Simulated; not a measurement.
# The valence band of Ce as photoemission sees it

Wanted: projected DOS of Ce, weighted into photoemission and X-ray emission spectra, at several levels of theory.

Program: an electronic-structure code. Level of theory: DFT, PBE, plane-wave PAW, default files, scalar-relativistic, in the first sound run; inputs show where later runs differ. Results are calculated unless marked as measured.

In doubt: a part-filled 4f shell, where there is one, can sit in one of many states, so energies may not be the lowest and differences between runs may mislead; derivatives with an open 4f shell can jump between states, which bears on forces and vibrations.

**1. Starting point**

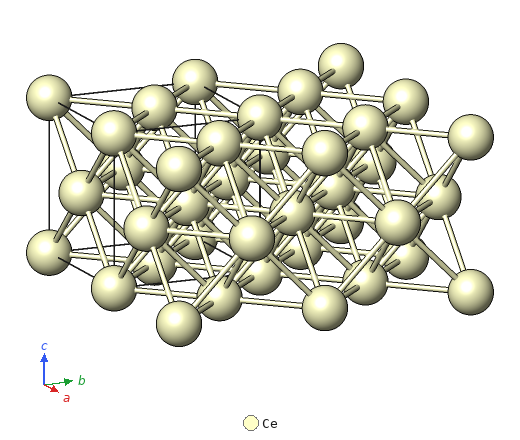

The starting structure, seen slightly off an axis (cerium light yellow). 2×2×1 cells are drawn. This picture shows the conventional cell, with its axes. Some periodic images of atoms are drawn too.

**2. Self-consistent run, DOS and bands**

First the ground state, then the DOS by atom and shell, which the cross sections turn into spectra. The DOS is taken on a denser mesh than the density.

Contents of input.yaml:

```yaml
crystal:
  lattice:
    - [0.0, 2.5806, 2.5806]
    - [2.5806, 0.0, 2.5806]
    - [2.5806, 2.5806, 0.0]
  atoms:
    - { symbol: Ce, position: [0.0, 0.0, 0.0], spin: 1.0 }
magnetization:
  spin_polarized: true
kpoints:
  mp_grid: { grid: [14, 14, 14] }
  band_path:
    path:
      - [[0.0, 0.0, 0.0], [0.5, 0.0, 0.5], [0.625, 0.25, 0.625]]
      - [[0.375, 0.375, 0.75], [0.0, 0.0, 0.0], [0.5, 0.5, 0.5], [0.5, 0.25, 0.75], [0.5, 0.0, 0.5]]
    npoints: 15
scf:
  occupations: { method: fermi_dirac, width: 0.05 }
  n_extra_bands: 8
hamiltonian:
  xc: pbe
  pseudopotentials: { kind: paw }
output:
  forces: true
  stress: true
  dos:
    projected: true
    de: 0.05
    e_range: [-28, 12]
    nscf_kmesh: { grid: [24, 24, 24] }
  fatbands: true
  write_density: true
  write_potential: true
  elf: true
  volumetric_format: npy
```

On the command line:

```
$ dft run input.yaml --threads 2 --pin off --max-ram 4096MiB --backend cpu --events-out ev --progress --plain --runs-dir out
```

Numbers of over 12 decimals in the logs are rounded to 6 here.

Output:

```text
Ce: projections on atomic orbitals take those of the free atom [Kr 4d10] 4f1 5s2 5p6 5d1 6s2, of charge +0.00 (hamiltonian.pseudopotentials.projection_atoms); the dataset's partial waves leave at most 1.4e-5 of an orbital's norm unspanned inside its sphere
scf.n_extra_bands = 8 over 6 filled bands (N_el = 12.0): the run solves 14 bands
Engine: dft, aarch64-unknown-linux-gnu
Pseudopotentials: kind: paw
Pseudopotential: Ce, paw, valence charge 12, recommended cutoff 420 eV (normal), Ce.paw
Functional definition: PBE
  parameter kappa = 0.804
  parameter beta = 0.066725
  exchange = pbe_x(kappa = kappa, mu = beta*pi^2/3)
  correlation = pbe_c(beta = beta)
Crystal: 1 atoms, lattice volume = 34.371 Å³
Basis set: ecut = 420 eV, 645 PW (Γ), exchange–correlation on 50×50×50 points (8 copies of the dense FFT grid, shifted against one another)
Bands: 14, of which v1, the nominal top of the filled ones, is band 6 counted from 1 (5 counted from 0)
Symmetry: 48 space group operations
Space group: Fm-3m (ITA 225), of the structure as read, at distance tolerance 3.3e-5 Å
Magnetic group: BNS 225.116 (UNI 1618), of the structure as read, at distance tolerance 3.3e-5 Å
k-points: 104 of 2744
Non-local potential: Ce, projectors of the file, l = 0: 3, l = 1: 2, l = 2: 2, l = 3: 3
PAW form: soft (Blöchl's): semilocal exchange-correlation on the pseudo side does not see the compensation charge
PAW one-centre angular grid: Ce, 590 points (default); XC on 64 Gauss nodes
Initial density: superposition of atomic densities (chi_scale 0.1, normalization cell)
Starting moments: Σ|m| = 1 μB on 1 of 1 site
Initial wavefunctions: pseudopotential atomic-orbital guess
Functional: x = pbe(κ = 0.804, μ = 0.219515), c = pbe(β = 0.066725)
SCF iter   1: F=—  HF=-6576.493652 eV  |F-HF|=—  |Δ(HF+E_count)|=         —  Δρ=9.73e-2 (↑9.73e-2 ↓8.30e-2)  dr2=5.10e0  dr2_m=4.08e-1  M=0.240 μB ∫|m|=0.240 μB  β_m=0.30  ethr=3.10e-3  ⟨swp⟩=5.6  Hψ=14690  notcnv=0
Mixer restart at iter 1: flushing history
preconditioner: auto → none  [metal: Δε(μ)=0.003 eV  Ē_g=11.894 eV  σ=0.050 eV  W_gap=0.02  n_scr=8 (ndim 8)  ℏωp=20.0 eV  f_vac=0.003  D(μ)=2.78/eV (n_scr^D=26)  sad-step TF]
SCF iter   2: F=—  HF=-6575.883214 eV  |F-HF|=—  |Δ(HF+E_count)|=   6.10e-1  Δρ=6.50e-2 (↑6.50e-2 ↓5.83e-2)  dr2=2.14e0  dr2_m=2.01e-1  M=0.216 μB ∫|m|=0.216 μB  β_m=0.58  ethr=3.10e-3  ⟨swp⟩=3.2  Hψ=8995  notcnv=0  defer=20
SCF iter   3: F=—  HF=-6575.256584 eV  |F-HF|=—  |Δ(HF+E_count)|=   6.27e-1  Δρ=7.83e-3 (↑7.10e-3 ↓7.83e-3)  dr2=1.98e-2  dr2_m=2.53e-3  M=0.218 μB ∫|m|=0.218 μB  β_m=0.79  ethr=3.10e-3  ⟨swp⟩=3.8  Hψ=10836  notcnv=0  defer=3
SCF iter   4: F=—  HF=-6575.367591 eV  |F-HF|=—  |Δ(HF+E_count)|=   1.11e-1  Δρ=5.58e-3 (↑5.58e-3 ↓2.49e-3)  dr2=2.31e-2  dr2_m=1.04e-3  M=0.262 μB ∫|m|=0.262 μB  β_m=0.80  ethr=1.65e-4  ⟨swp⟩=3.5  Hψ=7538  notcnv=0  defer=1
SCF iter   5: F=—  HF=-6575.403392 eV  |F-HF|=—  |Δ(HF+E_count)|=   3.58e-2  Δρ=2.92e-3 (↑2.92e-3 ↓6.19e-4)  dr2=1.95e-3  dr2_m=8.83e-4  M=0.295 μB ∫|m|=0.295 μB  β_m=0.90  ethr=1.65e-4  ⟨swp⟩=3.0  Hψ=6608  notcnv=0  defer=1
SCF iter   6: F=—  HF=-6575.416662 eV  |F-HF|=—  |Δ(HF+E_count)|=         —  Δρ=4.77e-3 (↑4.77e-3 ↓2.13e-3)  dr2=2.30e-3  dr2_m=3.70e-3  M=0.362 μB ∫|m|=0.362 μB  β_m=0.90  ethr=1.62e-5  ⟨swp⟩=2.1  Hψ=6556  notcnv=0  defer=1
Mixer restart at iter 6: flushing history
SCF iter   7: F=—  HF=-6575.421625 eV  |F-HF|=—  |Δ(HF+E_count)|=   4.96e-3  Δρ=2.39e-3 (↑1.70e-3 ↓2.39e-3)  dr2=6.05e-4  dr2_m=1.22e-3  M=0.397 μB ∫|m|=0.397 μB  β_m=0.95  ethr=1.62e-5  ⟨swp⟩=2.8  Hψ=6216  notcnv=0  defer=1
SCF iter   8: F=—  HF=-6575.422624 eV  |F-HF|=—  |Δ(HF+E_count)|=         —  Δρ=5.51e-3 (↑5.51e-3 ↓3.01e-3)  dr2=2.79e-3  dr2_m=5.66e-3  M=0.475 μB ∫|m|=0.475 μB  β_m=0.95  ethr=5.04e-6  ⟨swp⟩=2.1  Hψ=5980  notcnv=0
[...]
SCF iter  14: F=—  HF=-6575.425097 eV  |F-HF|=—  |Δ(HF+E_count)|=   3.37e-4  Δρ=1.66e-3 (↑1.44e-3 ↓1.66e-3)  dr2=6.50e-5  dr2_m=7.45e-4  M=0.727 μB ∫|m|=0.727 μB  β_m=0.43  ethr=4.28e-6  ⟨swp⟩=2.4  Hψ=4047  notcnv=0
SCF iter  15: F=—  HF=-6575.425298 eV  |F-HF|=—  |Δ(HF+E_count)|=   2.01e-4  Δρ=1.53e-3 (↑1.48e-3 ↓1.53e-3)  dr2=1.74e-6  dr2_m=7.11e-4  M=0.827 μB ∫|m|=0.827 μB  β_m=0.64  ethr=5.42e-7  ⟨swp⟩=2.4  Hψ=5801  notcnv=0
SCF iter  16: F=—  HF=-6575.425259 eV  |F-HF|=—  |Δ(HF+E_count)|=   3.93e-5  Δρ=3.99e-4 (↑2.62e-4 ↓3.99e-4)  dr2=6.63e-6  dr2_m=3.43e-5  M=0.797 μB ∫|m|=0.797 μB  β_m=0.82  ethr=1.45e-8  ⟨swp⟩=3.4  Hψ=6102  notcnv=0
SCF iter  17: F=—  HF=-6575.427018 eV  |F-HF|=—  |Δ(HF+E_count)|=   1.76e-3  Δρ=2.39e-4 (↑1.38e-4 ↓2.39e-4)  dr2=3.81e-6  dr2_m=1.11e-5  M=0.797 μB ∫|m|=0.797 μB  β_m=0.91  ethr=1.45e-8  ⟨swp⟩=2.0  Hψ=4718  notcnv=0
SCF iter  18: F=—  HF=-6575.427021 eV  |F-HF|=—  |Δ(HF+E_count)|=   2.48e-6  Δρ=1.27e-4 (↑1.27e-4 ↓7.47e-5)  dr2=1.25e-6  dr2_m=3.15e-6  M=0.788 μB ∫|m|=0.788 μB  β_m=0.84  ethr=1.45e-8  ⟨swp⟩=2.0  Hψ=4271  notcnv=0
SCF iter  19: F=—  HF=-6575.427023 eV  |F-HF|=—  |Δ(HF+E_count)|=   2.00e-6  Δρ=5.67e-5 (↑5.67e-5 ↓2.94e-5)  dr2=3.47e-7  dr2_m=5.71e-7  M=0.791 μB ∫|m|=0.791 μB  β_m=0.92  ethr=1.04e-8  ⟨swp⟩=2.0  Hψ=4564  notcnv=0
SCF iter  20: F=—  HF=-6575.427024 eV  |F-HF|=—  |Δ(HF+E_count)|=   7.03e-7  Δρ=1.20e-5 (↑1.20e-5 ↓8.19e-6)  dr2=1.10e-8  dr2_m=3.14e-8  M=0.794 μB ∫|m|=0.794 μB  β_m=0.96  ethr=2.89e-9  ⟨swp⟩=2.0  Hψ=4787  notcnv=0
iter 21 did not close the SCF: its close was put off for a magnetic moment that had not settled (scf_convergence_deferred on its scf_iter line)
SCF iter  21: F=-6575.427024 eV  HF=-6575.427024 eV  |F-HF|=6.43e-9  |Δ(HF+E_count)|=   4.78e-8  Δρ=4.80e-6 (↑4.80e-6 ↓1.45e-6)  dr2=8.51e-9  dr2_m=1.97e-9  M=0.794 μB ∫|m|=0.794 μB  β_m=0.98  ethr=9.13e-11  ⟨swp⟩=6.2  Hψ=16612  notcnv=0
SCF iter  22: F=-6575.427024 eV  HF=-6575.427024 eV  |F-HF|=1.59e-10  |Δ(HF+E_count)|=   1.80e-9  Δρ=5.74e-7 (↑5.74e-7 ↓4.57e-7)  dr2=2.68e-10  dr2_m=1.73e-11  M=0.795 μB ∫|m|=0.795 μB  ethr=7.09e-11  ⟨swp⟩=5.4  Hψ=13098  notcnv=0
SCF 1 converged in 22 iterations: F = -6575.427024 eV  dr2 = 2.68e-10
  greatest PAW one-centre occupation: 0.983 electrons in one spin orbital (limit 2), on the Ce atom at site 0 (counted from 0), in its partial waves of l = 0
NSCF: frozen V_eff on 92 k-points
NSCF: frozen V_eff on 413 k-points
SCF converged after 22 iterations
Magnetization: 0.7946 μB (6.3973 up, 5.6027 down)
Absolute magnetization: 0.7946 μB (∫|ρ↑−ρ↓|, with the PAW one-centre terms)
Spin contamination: 0.0089 ħ² per cell (⟨S²⟩ above its minimum at these occupations)
Per-site moments (μB) at R_I (Å): [(0.704549, 1.505427)]
Free energy (F): -6575.427024 eV
Harris-Foulkes:  -6575.427024 eV  (|F-HF|=1.59e-10)
Internal energy: -6575.386184 eV  (E = F + TS)
E sigma→0 (E₀):  -6575.406604 eV
Entropy (-TS):   -0.040840 eV (-40.840 meV/atom)
Fermi energy:    12.223617 eV
--- Per-component energies (eV) ---
  E_band       = -29.181166
  E_kinetic    = 367.797341
  E_local      = -417.303800  (includes V_loc(G=0)·N_el)
  E_nonlocal   = -39.246834
  E_hartree    = 135.124090
  E_xc         = -221.457167
  E_vxc        = -245.508757  (∫ρ·V_xc dr)
  E_paw        = -5479.299278  (= ΣΔE_a)
  E_vpaw       = 34.832409  (= ΣTr[D̂ρ^β])
  E_aug_tail   = 0.000000  (compensation charges beyond the density's cutoff)
  E_ewald      = -921.000536
  E_smearing   = -0.040840  (= −TS)
  E_closure    = 0.000000  (closes the sum)
  Σ components = -6575.427024   (vs F -6575.427024, Δ=0.00e0)
--- Forces (eV/Å), atoms counted from 1 ---
  atom   1  Ce     0.00000000     0.00000000    -0.00000000
  max |Σ_I F_I| component: 4.11e-33 eV/Å
--- Stress (GPa, compression-positive) ---
       -4.932170       0.000000       0.000000
       -0.000000      -4.932170       0.000000
        0.000000       0.000000      -4.932170
  P = ⅓ Tr σ = -4.9322 GPa (-49.322 kbar)
--- Band table (eV; the first three rows and the last of 208) ---
  k-point 0 ↑: bands = [... 2 lower, -4.5986, -4.5986, 8.8277, 11.9458, 12.3357, 12.3357, 12.3357, 12.9091, ... 4 higher]
  k-point 1 ↑: bands = [... 2 lower, -4.6079, -4.6079, 8.9888, 11.9212, 12.3250, 12.3426, 12.3426, 12.8508, ... 4 higher]
  k-point 2 ↑: bands = [... 2 lower, -4.6337, -4.6337, 9.4232, 11.8682, 12.2940, 12.3634, 12.3634, 12.7449, ... 4 higher]
  k-point 103 ↓: bands = [... 2 lower, -5.1861, -4.8769, 11.3898, 12.2337, 12.6308, 12.6521, 12.9002, 12.9122, ... 4 higher]
```

Run time: 12 s. Hardware: 2 threads of Arm Neoverse V2, shared host; peak memory 0.42 GiB; 23 s of CPU time.

Numbers from this step:

* free energy: -6575.4270 eV
* energy at zero smearing: -6575.4066 eV
* smearing term TS: 0.04084 eV
* Fermi energy: 12.22 eV
* magnetization: 0.7946 μB
* absolute magnetization: 0.7946 μB
* site moments: 0.7045 μB
* symmetry operations: 48
* pressure: -4.932 GPa
* zero of energy: Fermi level
* share of occupied states in no projected shell: 0.0013 of the occupied states in the window
* DOS at the Fermi level: 4.527 states/eV/cell

Electronic bands along the path, in eV, zero at the Fermi level; # counts the bands kept:

```tsv
point	up #2	up #3	up #4	up #5	down #1	down #2	down #3	down #4
Γ	-0.28	0.11	0.11	0.11	-3.17	0.28	0.59	0.59
X	-1.49	0.25	0.31	0.33	-1.92	-1.26	0.59	0.62
U	-0.41	0.17	0.25	0.30	-1.24	-0.18	0.54	0.58
jump to K	-0.41	0.17	0.25	0.30	-1.24	-0.18	0.54	0.58
Γ	-0.28	0.11	0.11	0.11	-3.17	0.28	0.59	0.59
L	-0.17	0.24	0.24	0.25	-1.61	0.30	0.56	0.56
W	-0.06	-0.06	0.11	0.34	-0.74	0.27	0.27	0.38
X	-1.49	0.25	0.31	0.33	-1.92	-1.26	0.59	0.62
```

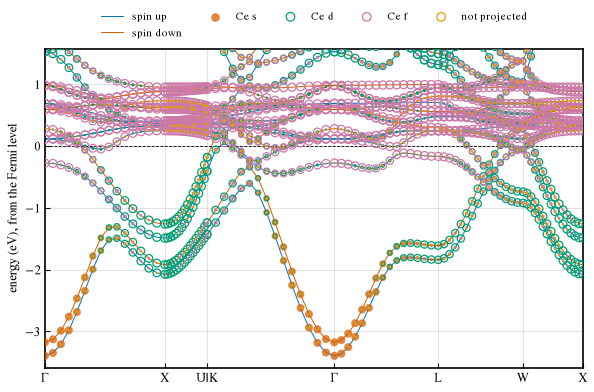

Electronic bands along the path; the two colours are the two spins; dots are coloured as in the legend, and their area grows with the weight.

The DOS has structure finer than the step of the table below, so its rows give means over 2 eV, whole bins alone (the curve runs from -19.7 to 0.575 eV). Peaks (eV: height): total -17.0: 7.23, 0.4: 20.0; Ce 4f 0.4: 18.9; Ce 5d -0.9: 1.69, -0.4: 1.45, 0.0: 1.39; Ce 6s -17.6: 0.0781, -1.3: 0.410, 0.0: 0.161; Ce 6p* 0.0: 0.0734, 0.3: 0.0828.

* holds the states left over by the projection beside any projected weight of its own. The DOS by E, zero at the Fermi level; means over each step; values in states/eV/cell:

```tsv
E (eV)	total	Ce 4f	Ce 5d	Ce 6s	Ce 6p*	Ce 5p
-18	2.15	0.00116	0.0415	0.0248	0	2.08
-16	0.847	3.6e-4	0.00564	9.8e-4	0	0.840
-14	0	0	0	0	0	0
-12	0	0	0	0	0	0
-10	0	0	0	0	0	0
-8	0	0	0	0	0	0
-6	0	0	0	0	0	0
-4	0.00479	0	1.3e-5	0.00472	5.7e-5	0
-2	0.706	0.0297	0.453	0.210	0.0141	0
```

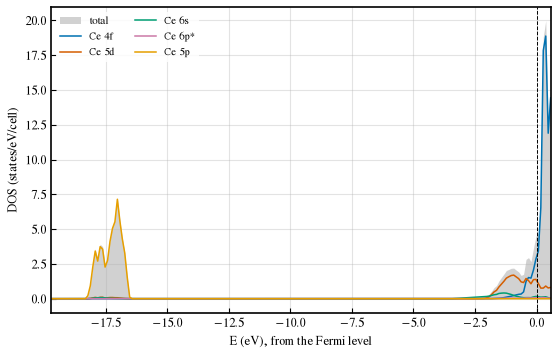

DOS against E.

Simulated valence spectra by photon energy, shown to 13 eV, since a deeper line would dwarf them at some energies; the 100 % can be that line's tail at the edge; this run's widths, added to any smearing of the DOS itself: Gaussian 0.3 eV, Lorentzian 0.1 eV plus 0.08 an eV of depth. The intensity by binding energy, zero at the Fermi level; values in % of the maximum within 13 eV:

```tsv
binding energy (eV)	21.2 eV	60 eV	250 eV	1486.7 eV	8047.8 eV
0	53.1	73.1	74.4	70.2	51.1
2	13.6	3.57	1.74	9.42	30.6
4	0.511	0.294	0.199	1.09	5.34
6	0.176	0.200	0.129	1.13	6.42
8	0.0889	0.223	0.136	1.54	9.24
10	0.0537	0.322	0.190	2.44	14.9
12	-	0.580	0.338	4.58	28.1
```

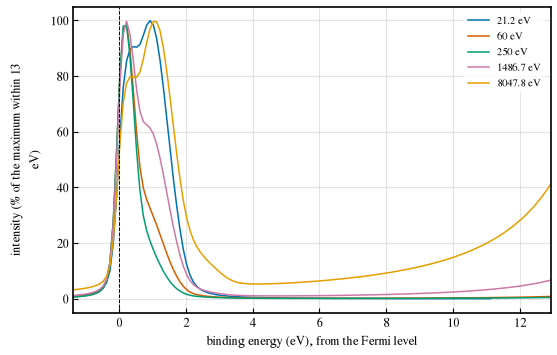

Intensity, plotted against binding energy.

Maxima picked by a test of local sharpness, so broad peaks and shoulders can be missing; peaks within 0.45 eV of a curve's cut are left out. Valence peaks, by row:

```tsv
photon energy (eV)	binding energy (eV)	height (% of the maximum within 13 eV)	main shell	its share (%)
21.2	0.95	100	Ce 5d	98.41
60	17.2	23.15	Ce 5p	97.94
60	0.2	100	Ce 4f	86.66
250	17.2	13.35	Ce 5p	98.65
250	0.15	100	Ce 4f	97.33
1487	17.2	186.9	Ce 5p	99.32
1487	0.2	100	Ce 4f	61.71
8048	17.2	1153	Ce 5p	99.72
8048	1.05	100	Ce 5d	65.82
```

Window up to 0.6 eV. Shell moments, by row:

```tsv
element	shell	occupied states an atom	centre of occupied part (eV)	rms width of occupied part (eV)	centre up to the window's top (eV)	rms width up to the window's top (eV)
Ce	6s	0.6069	-2.828	4.555	-2.503	4.414
Ce	5p	5.849	-17.29	0.4049	-17.29	0.4049
Ce	6p*	0.07425	-0.843	0.6284	-0.4191	0.7618
Ce	5d	2.372	-1.508	3.285	-1.141	3.028
Ce	4f	1.076	-0.3779	0.9555	0.3144	0.4361
```

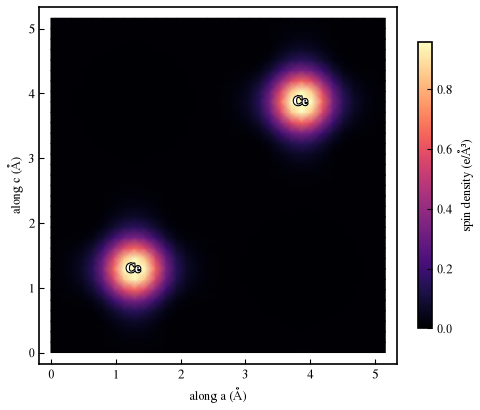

Spin density in the ac plane of the conventional cell at fractional y = 0.000, with atoms of Ce within 0.2 Å of it. The map starts off the cell's origin, so that atoms lie inside it.

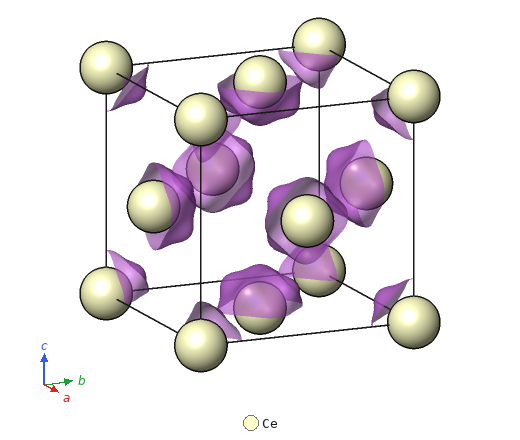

Surface of spin density = 0.032 e/Å³, which holds about 70 % of the integral of its size.

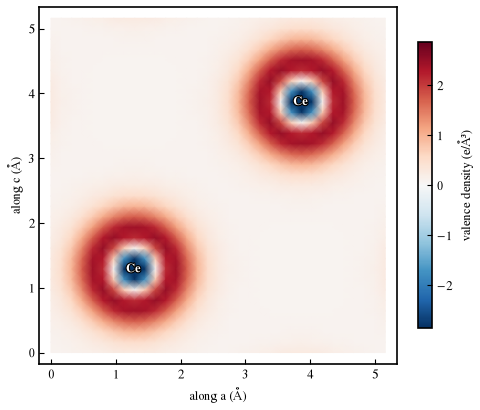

Valence density in the ac plane of the conventional cell at fractional y = 0.000, with atoms of Ce within 0.2 Å of it. It is the smooth field of the valence electrons, not physical close to the nuclei. The map starts off the cell's origin, so that atoms lie inside it.

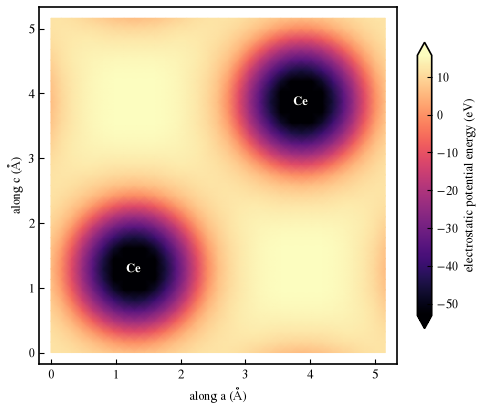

Electrostatic potential energy in the ac plane of the conventional cell at fractional y = 0.000, with atoms of Ce within 0.2 Å of it. With pseudopotentials it is smooth inside the atoms' cores, unlike the true potential. The map starts off the cell's origin, so that atoms lie inside it.

The spectra weight each projected shell by its atomic cross section (Dirac–Hartree–Slater) and angular factor, for linear light with the analyser at 0° from the polarisation. Broadening, on top of any smearing of the DOS itself: a Gaussian of 0.3 eV and a Lorentzian of 0.1 eV plus 0.08 times the binding energy (full widths), Fermi edge at 300 K. Curves are cut 10 eV under the photon energy, above any shell that the free atom's threshold puts out of reach, or at the lower edge of the window: 11.2 eV at 21.2 eV, 19.8 eV at 60 eV, 19.8 eV at 250 eV, 19.8 eV at 1486.7 eV and 19.8 eV at 8047.8 eV. A star in tables and legends marks shells that hold the states left over by the projection (0.1 % of the filled ones), a stand-in for orbitals that the files don't project on. Dipole terms alone, which is rough above 3 keV; no background, satellites or final-state effects.

How the area divides among the shells (%):

```tsv
shell	21.2 eV	60 eV	250 eV	1486.7 eV	8047.8 eV
Ce 6s	0.2	0.6	0.7	0.9	1.8
Ce 5p	0.0	39.6	30.9	79.6	94.6
Ce 5d	95.8	17.6	4.8	12.1	3.3
Ce 4f	3.9	42.2	63.6	7.4	0.3
```

Cross sections used, in Mb an electron:

```tsv
shell	21.2 eV	60 eV	250 eV	1486.7 eV	8047.8 eV
Ce 6s	0.021	0.016	0.0028	1.6e-4	6.6e-6
Ce 5p	-	0.17	0.020	0.0016	4.3e-5
Ce 5d	3.6	0.11	0.0099	6.8e-4	4.7e-6
Ce 4f	0.19	1.2	0.24	0.0011	1.0e-6
```

At this lattice the functional leaves a pressure of -4.9 GPa, which narrows the bands against the functional's own equilibrium. At the Fermi level the DOS is 4.53 states/eV a cell, and on the broadened curves Ce 4f holds 66 % of the total there.

(Continued in part 2 of 5.)

[Logs are printed without paths, hosts, clocks, repeated set-up lines and the standing remarks that a program may print on its own settings, such as how far it seeks lower states.]

[Hosts, paths, dates, database ids (printed as entryN), source tags and the programs' standing remarks are cut or masked in the printed files.]

[Maps of the electrostatic potential energy from the program leave out the sawtooth potential of an applied field or a dipole correction, so their vacuum need not be flat; work functions include it.]

[Peak lists hold at most the 14 tallest peaks of each spectrum; further lines can be left out.]
